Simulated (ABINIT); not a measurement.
# NaHO (R3m): G0W0 in ABINIT against the plane-wave cutoff

How does the gap of NaHO (R3m) converge in the plane-wave cutoff?

Program: ABINIT 10.8.3. Level of theory: LDA and many-body steps on it, plane waves. Results are calculated unless marked as measured.

## 1. The structure

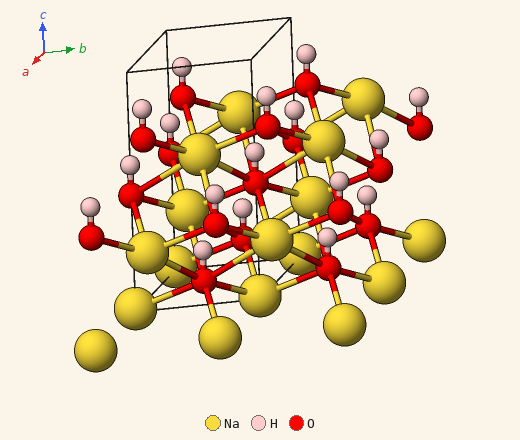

Start, viewed slightly off an axis; sodium yellow, hydrogen pink, oxygen red. 2×2×1 cells are drawn. This picture shows the conventional cell, with its axes. Bonds to atoms that aren't drawn are left out. Some periodic images of atoms are drawn too.

The cell and positions are those that the Materials Project relaxed with its own functionals (PBE, PBE+U or r2SCAN), kept fixed.

## 2. Empty states on the mesh, 4×4×4 mesh, 63 bands

This step: ABINIT 10.8.3; DFT, LDA, plane waves, norm-conserving pseudopotentials.

The sums over transitions need many empty states on a uniform mesh; this step solves for them.

run.abi

```
acell 3*1.0 Angstrom
rprim 
  1.905653384186 1.100229494321 2.540512334809
  -1.905653384186 1.100229494321 2.540512334809
  -0.000000000000 -2.200458988704 2.540512334782
ntypat 3
znucl 11 1 8
natom 3
typat 1 2 3
xred 
  0.014030000000 0.014030000000 0.014030000000
  0.613306000000 0.613306000000 0.613306000000
  0.485869000000 0.485869000000 0.485869000000
pp_dirpath "pseudos"
pseudos "Na.upf, H.upf, O.upf"
ecut 38
ngkpt 4 4 4
nshiftk 1
shiftk 0 0 0
kptopt 1
chksymbreak 0
iscf -2
irdden 1
istwfk *1
nband 63
nbdbuf 4
tolwfr 1e-09
nstep 60
prtvol 0
indata_prefix "in"
outdata_prefix "out"
tmpdata_prefix "tmp"
```

Started as:

```
$ OMP_NUM_THREADS=1 mpirun -n 4 abinit run.abi > log
```

Numbers of over 12 decimals in the logs are rounded to 6 here.

The log of the run:

```text
.Version 10.8.3 of ABINIT. v10.8.2 released Aug 2026.

 Symmetries : space group R3 m (#160); Bravais hR (rhombohedral)
[... echo of the input left out ...]
== DATASET  1 ==================================================================
-   mpi_nproc: 4, omp_nthreads: 1 (-1 if OMP is not activated)

--- !DatasetInfo
iteration_state: {dtset: 1, }
dimensions: {natom: 3, nkpt: 13, mband: 63, nsppol: 1, nspinor: 1, nspden: 1, mpw: 2428, }
cutoff_energies: {ecut:  38.0, pawecutdg:  -1.0, }
[...]
2.02891    2.06750    2.12065    2.12491    2.12491    2.15888    2.15888    2.17199
   2.17199    2.20666    2.22491    2.28781    2.31586    2.37171    2.37171    2.54843
   2.61626    2.61626    2.67791    2.67791    2.71611    2.71611    2.78936
 prteigrs : prtvol=0 or 1, do not print more k-points.

== END DATASET(S) ==============================================================
================================================================================

 -outvars: echo values of variables after computation  --------
            nband          63
             nkpt          13
          spgroup         160
 [... the other variables as echoed above ...]

 Calculation completed.
```

Wall time 23 s (4 MPI ranks of Arm Neoverse N1, shared host); peak memory 0.27 GiB; 92 s of CPU time.

This step gave:

- gap: 3.075 eV
- k of the valence top: 0, 0, 0
- k of the conduction bottom: 0, 0, 0
- least direct gap: 3.075 eV
- k points computed: 13
- lowest point of the top converged band, above the valence top: 72.7023 eV

On this mesh the gap is 3.075 eV.

The density comes from a self-consistent run that is not shown.

## 3. Empty states on the mesh, 4×4×4 mesh, 25 bands

Edit run.abi of step 2 so:

```diff
@@ -15,3 +15,3 @@
 pseudos "Na.upf, H.upf, O.upf"
-ecut 38
+ecut 23
 ngkpt 4 4 4
@@ -24,3 +24,3 @@
 istwfk *1
-nband 63
+nband 25
 nbdbuf 4
```

The log of the run:

```text
.Version 10.8.3 of ABINIT. v10.8.2 released Aug 2026.

 Symmetries : space group R3 m (#160); Bravais hR (rhombohedral)
[... echo of the input left out ...]
== DATASET  1 ==================================================================
-   mpi_nproc: 4, omp_nthreads: 1 (-1 if OMP is not activated)

--- !DatasetInfo
iteration_state: {dtset: 1, }
dimensions: {natom: 3, nkpt: 13, mband: 25, nsppol: 1, nspinor: 1, nspden: 1, mpw: 1162, }
cutoff_energies: {ecut:  23.0, pawecutdg:  -1.0, }
[...]
0.08457    0.44749    0.44749    0.46095    0.59738    0.64032    0.64032    0.71645
   0.71645    0.83991    0.94713    0.94713    0.95047    1.06783    1.26879    1.26879
   1.28660
 prteigrs : prtvol=0 or 1, do not print more k-points.

== END DATASET(S) ==============================================================
================================================================================

 -outvars: echo values of variables after computation  --------
            nband          25
             nkpt          13
          spgroup         160
 [... the other variables as echoed above ...]

 Calculation completed.
```

Wall time 5.1 s (4 MPI ranks); peak memory 0.23 GiB.

Numbers from this step:

- gap: 2.941 eV
- k of the valence top: 0, 0, 0
- k of the conduction bottom: 0, 0, 0
- least direct gap: 2.941 eV
- k points computed: 13
- lowest point of the top converged band, above the valence top: 26.50 eV

On this mesh the gap is 2.941 eV.

## 4. Empty states on the mesh, 4×4×4 mesh, 25 bands

Edit run.abi of step 3 so:

```diff
@@ -15,3 +15,3 @@
 pseudos "Na.upf, H.upf, O.upf"
-ecut 23
+ecut 30
 ngkpt 4 4 4
```

The log of the run:

```text
.Version 10.8.3 of ABINIT. v10.8.2 released Aug 2026.

 Symmetries : space group R3 m (#160); Bravais hR (rhombohedral)
[... echo of the input left out ...]
== DATASET  1 ==================================================================
-   mpi_nproc: 4, omp_nthreads: 1 (-1 if OMP is not activated)

--- !DatasetInfo
iteration_state: {dtset: 1, }
dimensions: {natom: 3, nkpt: 13, mband: 25, nsppol: 1, nspinor: 1, nspden: 1, mpw: 1707, }
cutoff_energies: {ecut:  30.0, pawecutdg:  -1.0, }
[...]
0.08687    0.44668    0.44668    0.45919    0.59575    0.63689    0.63689    0.70920
   0.70920    0.82990    0.94266    0.94266    0.94838    1.06605    1.26886    1.26886
   1.28987
 prteigrs : prtvol=0 or 1, do not print more k-points.

== END DATASET(S) ==============================================================
================================================================================

 -outvars: echo values of variables after computation  --------
            nband          25
             nkpt          13
          spgroup         160
 [... the other variables as echoed above ...]

 Calculation completed.
```

Run time: 4.8 s. Hardware: 4 MPI ranks; peak memory 0.24 GiB; 19 s of CPU time.

Numbers from this step:

* gap: 3.063 eV
* k of the valence top: 0, 0, 0
* k of the conduction bottom: 0, 0, 0
* least direct gap: 3.063 eV
* k points computed: 13
* lowest point of the top converged band, above the valence top: 26.51 eV

On this mesh the gap is 3.063 eV.

## 5. Empty states on the mesh, 4×4×4 mesh, 25 bands

Edit run.abi of step 4 so:

```diff
@@ -15,3 +15,3 @@
 pseudos "Na.upf, H.upf, O.upf"
-ecut 30
+ecut 48
 ngkpt 4 4 4
```

The log of the run:

```text
.Version 10.8.3 of ABINIT. v10.8.2 released Aug 2026.

 Symmetries : space group R3 m (#160); Bravais hR (rhombohedral)
[... echo of the input left out ...]
== DATASET  1 ==================================================================
-   mpi_nproc: 4, omp_nthreads: 1 (-1 if OMP is not activated)

--- !DatasetInfo
iteration_state: {dtset: 1, }
dimensions: {natom: 3, nkpt: 13, mband: 25, nsppol: 1, nspinor: 1, nspden: 1, mpw: 3470, }
cutoff_energies: {ecut:  48.0, pawecutdg:  -1.0, }
[...]
0.08720    0.44654    0.44654    0.45891    0.59540    0.63622    0.63622    0.70782
   0.70782    0.82718    0.94197    0.94197    0.94784    1.06556    1.26879    1.26879
   1.29020
 prteigrs : prtvol=0 or 1, do not print more k-points.

== END DATASET(S) ==============================================================
================================================================================

 -outvars: echo values of variables after computation  --------
            nband          25
             nkpt          13
          spgroup         160
 [... the other variables as echoed above ...]

 Calculation completed.
```

Wall time 8.9 s (4 MPI ranks); peak memory 0.26 GiB.

This step gave:

| Quantity | Value |
| --- | --- |
| gap | 3.075 eV |
| k of the valence top | 0, 0, 0 |
| k of the conduction bottom | 0, 0, 0 |
| least direct gap | 3.075 eV |
| k points computed | 13 |
| lowest point of the top converged band, above the valence top | 26.49 eV |

On this mesh the gap is 3.075 eV.

## 6. Screening, 4×4×4 mesh, 21 bands, screening to 106.1 eV

The RPA dielectric matrix is built and inverted for each q.

This step: RPA screening on LDA, plane waves, norm-conserving pseudopotentials.

Edit run.abi of step 5 so:

```diff
@@ -15,3 +15,3 @@
 pseudos "Na.upf, H.upf, O.upf"
-ecut 48
+ecut 23
 ngkpt 4 4 4
@@ -21,10 +21,11 @@
 chksymbreak 0
-iscf -2
-irdden 1
 istwfk *1
-nband 25
-nbdbuf 4
-tolwfr 1e-09
-nstep 60
-prtvol 0
+occopt 1
+irdwfk 1
+optdriver 3
+nband 21
+ecuteps 3.9
+inclvkb 2
+awtr 1
+symchi 1
 indata_prefix "in"
```

The log of the run:

```text
.Version 10.8.3 of ABINIT. v10.8.2 released Aug 2026.

 Symmetries : space group R3 m (#160); Bravais hR (rhombohedral)
[... echo of the input left out ...]
== DATASET  1 ==================================================================
-   mpi_nproc: 4, omp_nthreads: 1 (-1 if OMP is not activated)

--- !DatasetInfo
iteration_state: {dtset: 1, }
dimensions: {natom: 3, nkpt: 13, mband: 21, nsppol: 1, nspinor: 1, nspden: 1, mpw: 1162, }
cutoff_energies: {ecut:  23.0, pawecutdg:  -1.0, }
electrons: {nelect:   1.60000000E+01, charge:   0.00000000E+00, occopt:   1.00000000E+00, tsmear:   1.00000000E-02, }

 SCREENING: Calculation of the susceptibility and dielectric matrices

 Based on a program developped by R.W. Godby, V. Olevano, G. Onida, and L. Reining.
 Incorporated in ABINIT by V. Olevano, G.-M. Rignanese, and M. Torrent.
.Using double precision arithmetic ; gwpc =  8

[... cell and pseudopotentials left out ...]
--------------------------------------------------------------------------------

 ==== K-mesh for the wavefunctions ====
 Number of points in the irreducible wedge :    13
[... list of points left out ...]
 Together with  6 symmetry operations and time-reversal symmetry
 yields    64 points in the full Brillouin Zone.

 ==== Q-mesh for the screening function ====
 Number of points in the irreducible wedge :    13
[... list of points left out ...]
 Together with  6 symmetry operations and time-reversal symmetry
 yields    64 points in the full Brillouin Zone.

 setmesh: FFT mesh size selected  =    20x   20x   20
          total number of points  =         8000

 vcoul_init : cutoff-mode = AUXILIARY_FUNCTION
 q-points for optical limit:   1
     1)      0.000010    0.000020    0.000030

- screening: taking advantage of time-reversal symmetry
- Maximum band index for partially occupied states nbvw = 8
- Remaining bands to be divided among processors   nbcw = 13
- Number of bands treated by each node ~3

 Number of electrons calculated from density =   16.0000; Expected =   16.0000
 average of density, n =  0.074186
 r_s =    1.4764
 omega_plasma =   26.2735 [eV]

 calculating chi0 at frequencies [eV] :
  1    0.000000E+00    0.000000E+00
  2    0.000000E+00    2.627347E+01

--------------------------------------------------------------------------------
  q-point number  1        q = ( 0.000000, 0.000000, 0.000000) [r.l.u.]
--------------------------------------------------------------------------------
[... chi0 elements left out ...]
 For q-point:  0.000010 0.000020 0.000030
  dielectric constant =   2.3670
  dielectric constant without local fields =   2.5686

  Average fulfillment of the sum rule on Im[epsilon] for q-point    1 :     16.97  [%]
[... wings left out ...]
  q-point number  2        q = ( 0.250000, 0.000000, 0.000000) [r.l.u.]
--------------------------------------------------------------------------------
[... chi0 elements left out ...]
  Average fulfillment of the sum rule on Im[epsilon] for q-point    2 :     34.08  [%]

 [... 11 further q-points ...]
```

Wall time 5.3 s (4 MPI ranks); peak memory 0.32 GiB; 21 s of CPU time.

This step gave:

```yaml
eps_infinity_with_local_fields_on_this_mesh_along_the_program_s_q_direction: 2.367
the_same_without_local_fields: 2.569
plasma_frequency: 26.27 eV
plane_waves_in_the_screening_matrix: 77
```

Local fields lower ε∞ by 8 %. On a Γ-centred mesh this coarse the value itself is usually too large, while a short band sum pulls it down.

## 7. 23 Ha

This step: G0W0 on LDA, plane waves, norm-conserving pseudopotentials.

Edit run.abi of step 6 so:

```diff
@@ -24,8 +24,15 @@
 irdwfk 1
-optdriver 3
+optdriver 4
 nband 21
+gwcalctyp 0
+ecutsigx 23
+symsigma 1
+nkptgw 1
+kptgw 
+  0.0000000000 0.0000000000 0.0000000000
+bdgw 
+  7 11
 ecuteps 3.9
-inclvkb 2
-awtr 1
-symchi 1
+irdscr 1
+ppmodel 1
 indata_prefix "in"
```

The log of the run:

```text
.Version 10.8.3 of ABINIT. v10.8.2 released Aug 2026.

 Symmetries : space group R3 m (#160); Bravais hR (rhombohedral)
[... echo of the input left out ...]
== DATASET  1 ==================================================================
-   mpi_nproc: 4, omp_nthreads: 1 (-1 if OMP is not activated)

--- !DatasetInfo
iteration_state: {dtset: 1, }
dimensions: {natom: 3, nkpt: 13, mband: 21, nsppol: 1, nspinor: 1, nspden: 1, mpw: 1162, }
cutoff_energies: {ecut:  23.0, pawecutdg:  -1.0, }
electrons: {nelect:   1.60000000E+01, charge:   0.00000000E+00, occopt:   1.00000000E+00, tsmear:   1.00000000E-02, }

 SIGMA: Calculation of the GW corrections

 Based on a program developped by R.W. Godby, V. Olevano, G. Onida, and L. Reining.
 Incorporated in ABINIT by V. Olevano, G.-M. Rignanese, and M. Torrent.
.Using double precision arithmetic ; gwpc =  8

[... cell and pseudopotentials left out ...]
--------------------------------------------------------------------------------

 ==== K-mesh for the wavefunctions ====
 Number of points in the irreducible wedge :    13
[... list of points left out ...]
 Together with  6 symmetry operations and time-reversal symmetry
 yields    64 points in the full Brillouin Zone.

 ==== Q-mesh for screening function ====
 Number of points in the irreducible wedge :    13
[... list of points left out ...]
 Together with  6 symmetry operations and time-reversal symmetry
 yields    64 points in the full Brillouin Zone.

 vcoul_init : cutoff-mode = AUXILIARY_FUNCTION
 q-points for optical limit:   1
     1)      0.000010    0.000020    0.000030
 setmesh: FFT mesh size selected  =    27x   27x   27
          total number of points  =        19683

 Number of electrons calculated from density =   16.0000; Expected =   16.0000
 average of density, n =  0.074186
 r_s =    1.4764
 omega_plasma =   26.2735 [eV]

 === KS Band Gaps ===
  >>>> For spin  1
   Minimum direct gap =   2.9410 [eV], located at k-point      :   0.0000  0.0000  0.0000
   Fundamental gap    =   2.9410 [eV], Top of valence bands at :   0.0000  0.0000  0.0000
                                       Bottom of conduction at :   0.0000  0.0000  0.0000
 SIGMA fundamental parameters:
 PLASMON POLE MODEL  1
 number of plane-waves for SigmaX                 1127
 number of plane-waves for SigmaC and W             77
 number of plane-waves for wavefunctions          1127
 number of bands                                    21
 number of independent spin polarizations            1
 number of spinorial components                      1
 number of k-points in IBZ                          13
 number of q-points in IBZ                          13
 number of symmetry operations                       6
 number of k-points in BZ                           64
 number of q-points in BZ                           64
 number of frequencies for dSigma/dE                 9
 frequency step for dSigma/dE [eV]                0.25
 number of omega for Sigma on real axis              0
 max omega for Sigma on real axis  [eV]           0.00
 zcut for avoiding poles [eV]                     0.10

 EPSILON^-1 parameters (SCR file):
 dimension of the eps^-1 matrix on file             77
 dimension of the eps^-1 matrix used                77
 number of plane-waves for wavefunctions          1127
 number of bands                                    21
 number of q-points in IBZ                          13
 number of frequencies                               2
 number of real frequencies                          1
 number of imag frequencies                          1

 matrix elements of self-energy operator (all in [eV])

 Perturbative Calculation

--- !SelfEnergy_ee
iteration_state: {dtset: 1, }
kpoint     : [   0.000,    0.000,    0.000, ]
spin       : 1
KS_gap     :    2.941
QP_gap     :    5.888
Delta_QP_KS:    2.947
data: !SigmaeeData |
     Band     E0 <VxcDFT>   SigX SigC(E0)      Z dSigC/dE  Sig(E)    E-E0       E
        7  -0.640 -18.832 -24.708   4.474   0.786  -0.272 -19.934  -1.102  -1.741
        8  -0.640 -18.832 -24.708   4.474   0.786  -0.272 -19.934  -1.102  -1.741
        9   2.301 -10.216  -5.658  -2.423   0.865  -0.156  -8.370   1.846   4.147
       10  12.177  -7.760  -2.338  -2.886   0.867  -0.153  -5.561   2.199  14.376
       11  12.177  -7.760  -2.338  -2.886   0.867  -0.153  -5.561   2.199  14.376

== END DATASET(S) ==============================================================
================================================================================

 -outvars: echo values of variables after computation  --------
           etotal      0.0000000000E+00
            nband          21
             nkpt          13
          spgroup         160
 [... the other variables as echoed above ...]

 Calculation completed.
```

Run time: 3.1 s. Hardware: 4 MPI ranks; peak memory 0.25 GiB; 12 s of CPU time.

This step gave:

| Item | Value |
| --- | --- |
| G0W0 gap on the points computed | 5.888 eV |
| starting gap on the mesh | 2.941 eV |
| k of the valence top | 0, 0, 0 |
| k of the conduction bottom | 0, 0, 0 |
| Z at the valence top | 0.786 |
| Z at the conduction bottom | 0.865 |
| least direct G0W0 gap on the computed points | 5.888 eV |

(Continued in part 2 of 2.)

[Paths, hosts, dates, memory and timing lines, banners, echoed tables and standing remarks are left out of the program output.]

[Logs are printed without paths, hosts, clocks, repeated set-up lines and the standing remarks that a program may print on its own settings, such as how far it seeks lower states.]

[Runs of the session that timed out or met a known fault of the program may be left out.]

[Hosts, paths, dates, database ids (printed as entryN), source tags and the programs' standing remarks are cut or masked in the printed files.]

[G0W0 gaps are taken among the corrected bands and points alone; a level outside them can change the order at an edge.]

[Where the unnamed code stands beside ABINIT at settings called matched, ABINIT's density can come from a denser mesh and the files from another edition; pairs whose starting gaps differed by over 0.03 eV were left out, so agreement reads better than it is.]
